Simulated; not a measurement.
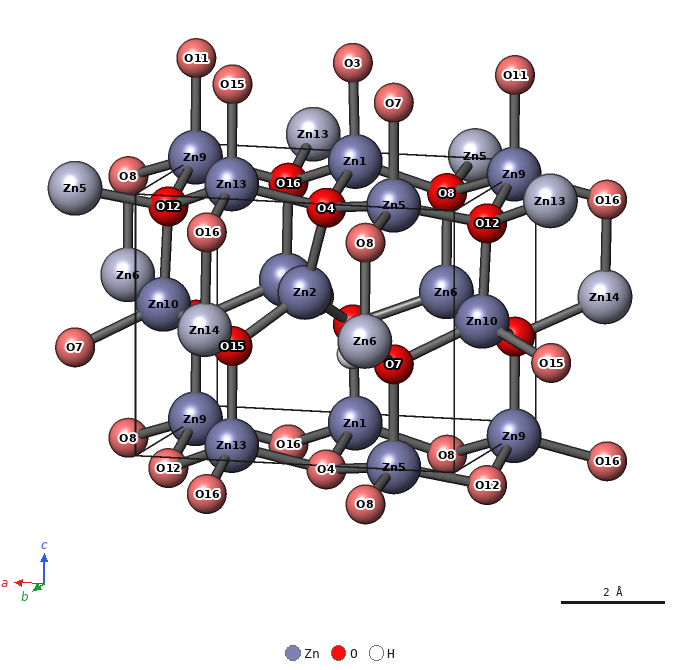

The input geometry (ball-and-stick view of the cell of the calculation, seen at an oblique angle; neighbours outside the cell are drawn fainter; atoms are numbered from 1 in the order of the input). An atom can appear more than once, as a periodic image.

## Zn$_{8}$HO$_{8}$ (charge +1): molecular dynamics (part 1 of 4)

Zn$_{8}$HO$_{8}$ (defect cell, 17 atoms in the cell, total charge +1), computed with DFT PBE, scalar-relativistic, plane waves, PAW, PAW set soft_1, no spin polarisation.

The structure derives from an entry of the Crystallography Open Database. One setting was made poor on purpose. It belongs to a series of runs on one base structure; here: dynamics from the start. Figures and captions count atoms from 1; the log counts them from 0 in places.

**The program's output**
```
Warning: md: disabling space-group detection — thermal motion breaks the input geometry's symmetry, so no spatial operation reduces the k-mesh or symmetrises the density; time reversal is kept, so that k and −k are solved as one point where they differ and the mesh holds both, and exact exchange and, on two spinor components, a DFT+U term hold to it where the run has them: on two components no moment then forms, and a state that bears one, which a typed moment (crystal.atoms[].spin; refused beside efield: under a hybrid functional) reaches, can lie lower, under hf by electronvolts; crystal.symmetry.detect: false (a key that needs symmetry detection or time reversal refuses this as the deck is read) with time_reversal: false beside it drops time reversal too
Engine: dft, aarch64-unknown-linux-gnu
Pseudopotentials: kind: paw
Pseudopotential: Zn, paw, valence charge 12, recommended cutoff 420 eV (normal), [file]
Pseudopotential: O, paw, valence charge 6, recommended cutoff 420 eV (normal), [file]
Pseudopotential: H, paw, valence charge 1, recommended cutoff 420 eV (normal), [file]
Functional definition: PBE
  parameter kappa = 0.804
  parameter beta = 0.06672455060314922
  exchange = pbe_x(kappa = kappa, mu = beta*pi^2/3)
  correlation = pbe_c(beta = beta)
Crystal: 17 atoms, lattice volume = 190.920 Å³
Basis set: ecut = 420 eV, 3727 PW (Γ), exchange–correlation on 90×80×72 points (8 copies of the dense FFT grid, shifted against one another)
Bands: 89, of which v1, the nominal top of the filled ones, is band 72 counted from 1 (71 counted from 0)
Symmetry: 1 space group operations
k-points: 8
Non-local potential: Zn, projectors of the file, l = 0: 2, l = 1: 2, l = 2: 3, l = 3: 1
Non-local potential: O, projectors of the file, l = 0: 2, l = 1: 2, l = 2: 1
Non-local potential: H, projectors of the file, l = 0: 2, l = 1: 1
PAW form: soft (Blöchl's): semilocal exchange-correlation on the pseudo side does not see the compensation charge
PAW one-centre angular grid: Zn, 590 points (default); XC on 64 Gauss nodes
PAW one-centre angular grid: O, 110 points (default); XC on 64 Gauss nodes
PAW one-centre angular grid: H, 110 points (default); XC on 64 Gauss nodes
Initial density: superposition of atomic densities (chi_scale 0.1, normalization cell, long waves kept (reshape's long-wave potential 0.10 eV rms))
Initial wavefunctions: pseudopotential atomic-orbital guess
Functional: x = pbe(κ = 0.804, μ = 0.2195149727645171), c = pbe(β = 0.06672455060314922)
SCF iter   1: F=—  HF=-31125.918475 eV  |F-HF|=—  |Δ(HF+E_count)|=         —  Δρ=1.42e-1  dr2=2.18e1  ethr=3.10e-3  ⟨swp⟩=6.2  Hψ=3095  notcnv=0  defer=2
preconditioner: auto → Resta (q_TF=auto, 2.603 Å⁻¹)  ε∞=5.9  [insulator: Δε(μ)=1.530 eV  Ē_g=14.524 eV  σ=0.002 eV  W_gap=1.00  n_scr=60 (ndim 8)  ℏωp=32.2 eV  f_vac=0.001  D(μ)=0.00/eV (n_scr^D=0)  ε∞_Penn≈5.9]
SCF iter   2: F=—  HF=-31119.292608 eV  |F-HF|=—  |Δ(HF+E_count)|=    6.63e0  Δρ=2.90e-2  dr2=1.87e0  ethr=3.10e-3  ⟨swp⟩=3.0  Hψ=1438  notcnv=0  defer=85
SCF iter   3: F=—  HF=-31118.362094 eV  |F-HF|=—  |Δ(HF+E_count)|=   9.31e-1  Δρ=2.20e-2  dr2=1.08e0  ethr=1.30e-3  ⟨swp⟩=2.0  Hψ=1379  notcnv=0  defer=85
SCF iter   4: F=—  HF=-31118.258122 eV  |F-HF|=—  |Δ(HF+E_count)|=   1.04e-1  Δρ=1.05e-2  dr2=1.58e-1  ethr=7.47e-4  ⟨swp⟩=3.0  Hψ=1220  notcnv=0  defer=85
SCF iter   5: F=—  HF=-31118.307715 eV  |F-HF|=—  |Δ(HF+E_count)|=   4.96e-2  Δρ=4.00e-3  dr2=2.51e-2  ethr=1.10e-4  ⟨swp⟩=3.0  Hψ=1428  notcnv=0  defer=85
SCF iter   6: F=—  HF=-31118.305166 eV  |F-HF|=—  |Δ(HF+E_count)|=   2.55e-3  Δρ=1.89e-3  dr2=4.99e-3  ethr=1.74e-5  ⟨swp⟩=2.8  Hψ=1197  notcnv=0  defer=85
SCF iter   7: F=—  HF=-31118.304990 eV  |F-HF|=—  |Δ(HF+E_count)|=   1.76e-4  Δρ=8.85e-4  dr2=8.88e-4  ethr=3.46e-6  ⟨swp⟩=3.0  Hψ=1237  notcnv=0  defer=85
SCF iter   8: F=—  HF=-31118.304911 eV  |F-HF|=—  |Δ(HF+E_count)|=   7.90e-5  Δρ=2.24e-4  dr2=8.14e-5  ethr=6.17e-7  ⟨swp⟩=3.0  Hψ=1237  notcnv=0  defer=85
SCF iter   9: F=—  HF=-31118.305075 eV  |F-HF|=—  |Δ(HF+E_count)|=   1.64e-4  Δρ=6.34e-5  dr2=8.06e-6  ethr=5.65e-8  ⟨swp⟩=2.0  Hψ=1254  notcnv=0  defer=85
SCF iter  10: F=—  HF=-31118.305077 eV  |F-HF|=—  |Δ(HF+E_count)|=   1.95e-6  Δρ=6.33e-5  dr2=4.24e-6  ethr=5.60e-9  ⟨swp⟩=2.0  Hψ=1167  notcnv=0  defer=85
SCF iter  11: F=—  HF=-31118.305075 eV  |F-HF|=—  |Δ(HF+E_count)|=   2.10e-6  Δρ=1.06e-5  dr2=2.78e-7  ethr=2.94e-9  ⟨swp⟩=2.0  Hψ=1131  notcnv=0  defer=85
SCF iter  12: F=—  HF=-31118.305075 eV  |F-HF|=—  |Δ(HF+E_count)|=   1.54e-7  Δρ=6.22e-6  dr2=5.54e-8  ethr=1.93e-10  ⟨swp⟩=2.0  Hψ=1135  notcnv=0  defer=85
SCF iter  13: F=-31118.305075 eV  HF=-31118.305075 eV  |F-HF|=6.95e-10  |Δ(HF+E_count)|=   5.02e-8  Δρ=1.42e-6  dr2=3.37e-9  ethr=1.18e-11  ⟨swp⟩=5.0  Hψ=2750  notcnv=0
SCF 1 converged in 13 iterations: F = -31118.305075 eV  dr2 = 3.37e-9
  greatest PAW one-centre occupation: 0.988 electrons in one spin orbital (limit 2), on the Zn atom at site 0 (counted from 0), in its partial waves of l = 2
md step     0: t =     0.00 fs  T =  2400.0 K  F+E_penalty+E_count = -31118.30507495 eV  E_kin = 4.963584 eV  conserved = -31113.34149099 eV  (13 SCF iters)
Initial density: handed on by an earlier stage of this run
Initial wavefunctions: those handed on with the density
iter 1 solved again at ethr=3.62e-6 eV; its pass at ethr=3.10e-3 eV (dr2=5.21e-3 eV) is discarded
SCF iter   1: F=—  HF=-31118.290155 eV  |F-HF|=—  |Δ(HF+E_count)|=         —  Δρ=2.45e-3  dr2=5.46e-3  ethr=3.62e-6  ⟨swp⟩=4.8  Hψ=3865  notcnv=0
preconditioner: auto → Resta (q_TF=auto, 2.603 Å⁻¹)  ε∞=7.4  [insulator: Δε(μ)=0.737 eV  Ē_g=12.794 eV  σ=0.002 eV  W_gap=1.00  n_scr=60 (ndim 8)  ℏωp=32.2 eV  f_vac=0.045  D(μ)=0.00/eV (n_scr^D=0)  ε∞_Penn≈7.4]
SCF iter   2: F=—  HF=-31118.289496 eV  |F-HF|=—  |Δ(HF+E_count)|=   6.58e-4  Δρ=1.17e-3  dr2=9.95e-4  ethr=3.62e-6  ⟨swp⟩=3.1  Hψ=1495  notcnv=0
SCF iter   3: F=—  HF=-31118.289474 eV  |F-HF|=—  |Δ(HF+E_count)|=   2.24e-5  Δρ=4.49e-4  dr2=2.12e-4  ethr=6.91e-7  ⟨swp⟩=3.2  Hψ=1442  notcnv=0
SCF iter   4: F=—  HF=-31118.289466 eV  |F-HF|=—  |Δ(HF+E_count)|=   7.45e-6  Δρ=8.69e-5  dr2=1.55e-5  ethr=1.47e-7  ⟨swp⟩=3.4  Hψ=1486  notcnv=0
SCF iter   5: F=—  HF=-31118.289617 eV  |F-HF|=—  |Δ(HF+E_count)|=   1.51e-4  Δρ=5.72e-5  dr2=5.92e-6  ethr=1.08e-8  ⟨swp⟩=2.0  Hψ=1415  notcnv=0
SCF iter   6: F=—  HF=-31118.289617 eV  |F-HF|=—  |Δ(HF+E_count)|=   2.62e-8  Δρ=2.01e-5  dr2=8.09e-7  ethr=4.11e-9  ⟨swp⟩=2.0  Hψ=1288  notcnv=0
SCF iter   7: F=—  HF=-31118.289618 eV  |F-HF|=—  |Δ(HF+E_count)|=   1.71e-7  Δρ=1.03e-5  dr2=2.05e-7  ethr=5.62e-10  ⟨swp⟩=2.0  Hψ=1275  notcnv=0
SCF iter   8: F=—  HF=-31118.289618 eV  |F-HF|=—  |Δ(HF+E_count)|=   4.44e-8  Δρ=3.23e-6  dr2=2.00e-8  ethr=1.43e-10  ⟨swp⟩=2.0  Hψ=1288  notcnv=0
SCF iter   9: F=-31118.289618 eV  HF=-31118.289618 eV  |F-HF|=3.64e-9  |Δ(HF+E_count)|=   7.90e-9  Δρ=2.34e-6  dr2=8.40e-9  ethr=1.18e-11  ⟨swp⟩=5.0  Hψ=2512  notcnv=0
SCF 2 converged in 9 iterations: F = -31118.289618 eV  dr2 = 8.40e-9
  greatest PAW one-centre occupation: 0.988 electrons in one spin orbital (limit 2), on the Zn atom at site 1 (counted from 0), in its partial waves of l = 2
md step     1: t =     0.50 fs  T =  2392.6 K  F+E_penalty+E_count = -31118.28961771 eV  E_kin = 4.948313 eV  conserved = -31113.34130483 eV  (9 SCF iters)
[... from here on the SCF iterations and repeated set-up lines of each step are left out, up to the last step ...]
md step     2: t =     1.00 fs  T =  2371.9 K  F+E_penalty+E_count = -31118.24637951 eV  E_kin = 4.905490 eV  conserved = -31113.34088922 eV  (9 SCF iters)
md step     3: t =     1.50 fs  T =  2340.9 K  F+E_penalty+E_count = -31118.18187324 eV  E_kin = 4.841428 eV  conserved = -31113.34044497 eV  (8 SCF iters)
md step     4: t =     2.00 fs  T =  2303.1 K  F+E_penalty+E_count = -31118.10325055 eV  E_kin = 4.763154 eV  conserved = -31113.34009663 eV  (8 SCF iters)
md step     5: t =     2.50 fs  T =  2261.1 K  F+E_penalty+E_count = -31118.01625894 eV  E_kin = 4.676361 eV  conserved = -31113.33989770 eV  (4 SCF iters)
md step     6: t =     3.00 fs  T =  2216.7 K  F+E_penalty+E_count = -31117.92427466 eV  E_kin = 4.584412 eV  conserved = -31113.33986308 eV  (3 SCF iters)
md step     7: t =     3.50 fs  T =  2170.0 K  F+E_penalty+E_count = -31117.82799539 eV  E_kin = 4.488005 eV  conserved = -31113.33999059 eV  (4 SCF iters)
md step     8: t =     4.00 fs  T =  2120.3 K  F+E_penalty+E_count = -31117.72546720 eV  E_kin = 4.385203 eV  conserved = -31113.34026370 eV  (4 SCF iters)
md step     9: t =     4.50 fs  T =  2065.5 K  F+E_penalty+E_count = -31117.61241018 eV  E_kin = 4.271775 eV  conserved = -31113.34063509 eV  (3 SCF iters)
md step    10: t =     5.00 fs  T =  2002.8 K  F+E_penalty+E_count = -31117.48310269 eV  E_kin = 4.142107 eV  conserved = -31113.34099601 eV  (9 SCF iters)
md step    11: t =     5.50 fs  T =  1929.8 K  F+E_penalty+E_count = -31117.33221421 eV  E_kin = 3.991050 eV  conserved = -31113.34116391 eV  (4 SCF iters)
md step    12: t =     6.00 fs  T =  1845.5 K  F+E_penalty+E_count = -31117.15767143 eV  E_kin = 3.816737 eV  conserved = -31113.34093473 eV  (4 SCF iters)
md step    13: t =     6.50 fs  T =  1752.0 K  F+E_penalty+E_count = -31116.96363042 eV  E_kin = 3.623392 eV  conserved = -31113.34023809 eV  (4 SCF iters)
md step    14: t =     7.00 fs  T =  1654.6 K  F+E_penalty+E_count = -31116.76124521 eV  E_kin = 3.421937 eV  conserved = -31113.33930855 eV  (4 SCF iters)
md step    15: t =     7.50 fs  T =  1560.0 K  F+E_penalty+E_count = -31116.56491129 eV  E_kin = 3.226273 eV  conserved = -31113.33863817 eV  (5 SCF iters)
md step    16: t =     8.00 fs  T =  1473.0 K  F+E_penalty+E_count = -31116.38493804 eV  E_kin = 3.046338 eV  conserved = -31113.33860013 eV  (5 SCF iters)
md step    17: t =     8.50 fs  T =  1394.0 K  F+E_penalty+E_count = -31116.22212036 eV  E_kin = 2.883030 eV  conserved = -31113.33909058 eV  (4 SCF iters)
md step    18: t =     9.00 fs  T =  1319.8 K  F+E_penalty+E_count = -31116.06918874 eV  E_kin = 2.729546 eV  conserved = -31113.33964312 eV  (5 SCF iters)
md step    19: t =     9.50 fs  T =  1246.4 K  F+E_penalty+E_count = -31115.91757427 eV  E_kin = 2.577712 eV  conserved = -31113.33986244 eV  (4 SCF iters)
md step    20: t =    10.00 fs  T =  1171.9 K  F+E_penalty+E_count = -31115.76342714 eV  E_kin = 2.423760 eV  conserved = -31113.33966718 eV  (8 SCF iters)
md step    21: t =    10.50 fs  T =  1097.6 K  F+E_penalty+E_count = -31115.60918791 eV  E_kin = 2.269979 eV  conserved = -31113.33920899 eV  (5 SCF iters)
md step    22: t =    11.00 fs  T =  1026.5 K  F+E_penalty+E_count = -31115.46155494 eV  E_kin = 2.122863 eV  conserved = -31113.33869188 eV  (4 SCF iters)
md step    23: t =    11.50 fs  T =   962.3 K  F+E_penalty+E_count = -31115.32841340 eV  E_kin = 1.990147 eV  conserved = -31113.33826611 eV  (4 SCF iters)
md step    24: t =    12.00 fs  T =   908.2 K  F+E_penalty+E_count = -31115.21641551 eV  E_kin = 1.878404 eV  conserved = -31113.33801115 eV  (3 SCF iters)
md step    25: t =    12.50 fs  T =   866.3 K  F+E_penalty+E_count = -31115.12961072 eV  E_kin = 1.791654 eV  conserved = -31113.33795691 eV  (3 SCF iters)
md step    26: t =    13.00 fs  T =   836.9 K  F+E_penalty+E_count = -31115.06887391 eV  E_kin = 1.730767 eV  conserved = -31113.33810649 eV  (3 SCF iters)
md step    27: t =    13.50 fs  T =   818.8 K  F+E_penalty+E_count = -31115.03182746 eV  E_kin = 1.693386 eV  conserved = -31113.33844170 eV  (3 SCF iters)
md step    28: t =    14.00 fs  T =   809.5 K  F+E_penalty+E_count = -31115.01318264 eV  E_kin = 1.674274 eV  conserved = -31113.33890859 eV  (4 SCF iters)
md step    29: t =    14.50 fs  T =   805.7 K  F+E_penalty+E_count = -31115.00570164 eV  E_kin = 1.666310 eV  conserved = -31113.33939210 eV  (4 SCF iters)
md step    30: t =    15.00 fs  T =   803.8 K  F+E_penalty+E_count = -31115.00210848 eV  E_kin = 1.662402 eV  conserved = -31113.33970670 eV  (9 SCF iters)
md step    31: t =    15.50 fs  T =   801.8 K  F+E_penalty+E_count = -31114.99796183 eV  E_kin = 1.658306 eV  conserved = -31113.33965548 eV  (4 SCF iters)
md step    32: t =    16.00 fs  T =   800.4 K  F+E_penalty+E_count = -31114.99448977 eV  E_kin = 1.655305 eV  conserved = -31113.33918497 eV  (4 SCF iters)
md step    33: t =    16.50 fs  T =   802.9 K  F+E_penalty+E_count = -31114.99908727 eV  E_kin = 1.660544 eV  conserved = -31113.33854327 eV  (4 SCF iters)
md step    34: t =    17.00 fs  T =   813.8 K  F+E_penalty+E_count = -31115.02137408 eV  E_kin = 1.683165 eV  conserved = -31113.33820958 eV  (4 SCF iters)
md step    35: t =    17.50 fs  T =   835.4 K  F+E_penalty+E_count = -31115.06614604 eV  E_kin = 1.727640 eV  conserved = -31113.33850633 eV  (5 SCF iters)
md step    36: t =    18.00 fs  T =   865.3 K  F+E_penalty+E_count = -31115.12880064 eV  E_kin = 1.789529 eV  conserved = -31113.33927139 eV  (5 SCF iters)
md step    37: t =    18.50 fs  T =   898.2 K  F+E_penalty+E_count = -31115.19770388 eV  E_kin = 1.857687 eV  conserved = -31113.34001669 eV  (4 SCF iters)
md step    38: t =    19.00 fs  T =   928.8 K  F+E_penalty+E_count = -31115.26129488 eV  E_kin = 1.920929 eV  conserved = -31113.34036580 eV  (4 SCF iters)
md step    39: t =    19.50 fs  T =   954.3 K  F+E_penalty+E_count = -31115.31380939 eV  E_kin = 1.973544 eV  conserved = -31113.34026582 eV  (4 SCF iters)
md step    40: t =    20.00 fs  T =   975.0 K  F+E_penalty+E_count = -31115.35635204 eV  E_kin = 2.016465 eV  conserved = -31113.33988681 eV  (8 SCF iters)
md step    41: t =    20.50 fs  T =   993.7 K  F+E_penalty+E_count = -31115.39451715 eV  E_kin = 2.055078 eV  conserved = -31113.33943930 eV  (4 SCF iters)
md step    42: t =    21.00 fs  T =  1013.5 K  F+E_penalty+E_count = -31115.43518686 eV  E_kin = 2.096114 eV  conserved = -31113.33907299 eV  (4 SCF iters)
md step    43: t =    21.50 fs  T =  1037.3 K  F+E_penalty+E_count = -31115.48410679 eV  E_kin = 2.145242 eV  conserved = -31113.33886528 eV  (4 SCF iters)
md step    44: t =    22.00 fs  T =  1066.5 K  F+E_penalty+E_count = -31115.54453542 eV  E_kin = 2.205688 eV  conserved = -31113.33884725 eV  (4 SCF iters)
md step    45: t =    22.50 fs  T =  1101.3 K  F+E_penalty+E_count = -31115.61665712 eV  E_kin = 2.277630 eV  conserved = -31113.33902696 eV  (4 SCF iters)
md step    46: t =    23.00 fs  T =  1140.2 K  F+E_penalty+E_count = -31115.69744526 eV  E_kin = 2.358054 eV  conserved = -31113.33939142 eV  (4 SCF iters)
md step    47: t =    23.50 fs  T =  1180.3 K  F+E_penalty+E_count = -31115.78093595 eV  E_kin = 2.441048 eV  conserved = -31113.33988749 eV  (4 SCF iters)
md step    48: t =    24.00 fs  T =  1217.9 K  F+E_penalty+E_count = -31115.85919799 eV  E_kin = 2.518809 eV  conserved = -31113.34038877 eV  (4 SCF iters)
md step    49: t =    24.50 fs  T =  1249.3 K  F+E_penalty+E_count = -31115.92444037 eV  E_kin = 2.583757 eV  conserved = -31113.34068294 eV  (4 SCF iters)
md step    50: t =    25.00 fs  T =  1272.5 K  F+E_penalty+E_count = -31115.97231536 eV  E_kin = 2.631773 eV  conserved = -31113.34054223 eV  (9 SCF iters)
md step    51: t =    25.50 fs  T =  1288.7 K  F+E_penalty+E_count = -31116.00520885 eV  E_kin = 2.665294 eV  conserved = -31113.33991458 eV  (5 SCF iters)
md step    52: t =    26.00 fs  T =  1302.4 K  F+E_penalty+E_count = -31116.03268720 eV  E_kin = 2.693573 eV  conserved = -31113.33911415 eV  (4 SCF iters)
md step    53: t =    26.50 fs  T =  1319.0 K  F+E_penalty+E_count = -31116.06660984 eV  E_kin = 2.727901 eV  conserved = -31113.33870917 eV  (4 SCF iters)
md step    54: t =    27.00 fs  T =  1341.2 K  F+E_penalty+E_count = -31116.11284627 eV  E_kin = 2.773814 eV  conserved = -31113.33903255 eV  (4 SCF iters)
md step    55: t =    27.50 fs  T =  1366.8 K  F+E_penalty+E_count = -31116.16653876 eV  E_kin = 2.826706 eV  conserved = -31113.33983298 eV  (4 SCF iters)
md step    56: t =    28.00 fs  T =  1390.2 K  F+E_penalty+E_count = -31116.21566342 eV  E_kin = 2.875124 eV  conserved = -31113.34053931 eV  (4 SCF iters)
md step    57: t =    28.50 fs  T =  1406.3 K  F+E_penalty+E_count = -31116.24930499 eV  E_kin = 2.908529 eV  conserved = -31113.34077614 eV  (4 SCF iters)
md step    58: t =    29.00 fs  T =  1413.3 K  F+E_penalty+E_count = -31116.26340367 eV  E_kin = 2.922856 eV  conserved = -31113.34054758 eV  (4 SCF iters)
```

Cost: the PBE dynamics run behind this (17 atoms in its input) took 13 min (wall time) on one thread of Arm Neoverse V1, with a peak memory of 0.54 GiB. Command: `dft run input.yaml --threads 1 --pin off --max-ram 3072MiB --backend cpu --events-out ev --progress --plain --runs-dir out`. The host was shared with other jobs. The program was a development build.
